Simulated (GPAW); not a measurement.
# The Si K edge of OsSi with and without a core hole

OsSi, cubic, space group Pm3̄m (No. 221); a = 2.938 Å. The absorbing Si atom has eight Os at 2.54 Å and six Si at 2.94 Å as nearest neighbours. GPAW gave the spectrum, with LDA and dipole transitions into the empty bands. The lines are broadened by a Gaussian of 0.9 eV full width that widens to 3.5 eV at 25 eV.

Both curves are for the same site and scaled to the same mean over the first 18 eV, so a change of the whole doesn't show. Each counts energy from its own Fermi level.

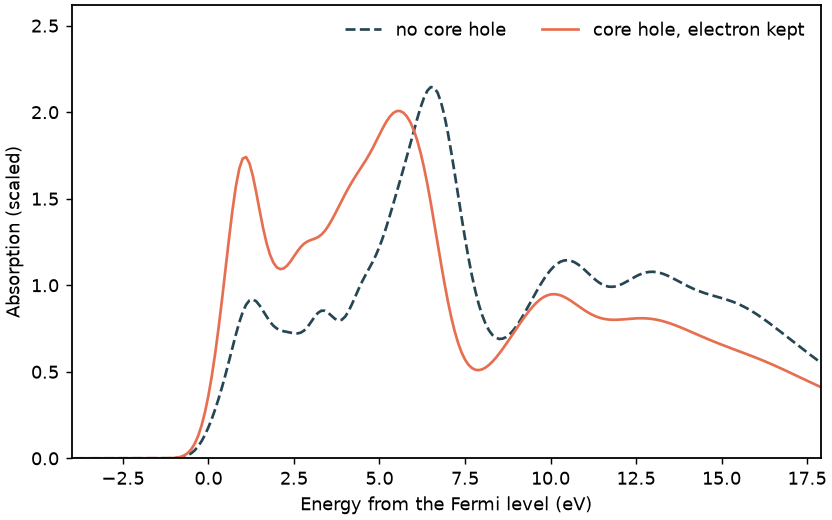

With the hole, the first 6 eV of the scaled curve hold 1.6 times the weight that they hold without it. Point by point the curves differ by up to 45 % of the greatest height. A core hole attracts the excited electron and pulls the empty states of its atom down. The holes repeat every 6.6 Å, close enough that they may still act on each other. At the upper end the intensity may be too low, as the partial waves used there are incomplete. The structure is taken as given: this run doesn't tell whether it is the form that the compound takes at room conditions.

Unless a measurement is named, the values are calculated.

Run times and hardware (GPAW, LDA, SiOs, cutoff 430 eV), all on 4 MPI ranks of Arm Neoverse N1, shared host:

| run | atoms | k-mesh | spectrum's k-mesh | empty bands | core hole | wall time |
| --- | --- | --- | --- | --- | --- | --- |
| SCF | 2 | 8×8×8 | – | – | – | 6 s |
| core-level spectrum | 2 | 12×12×12 | 10×10×10 | 23 | – | 18 s |
| core-level spectrum | 18 | 4×4×4 | 6×6×6 | 183 | XCH | 38 min |
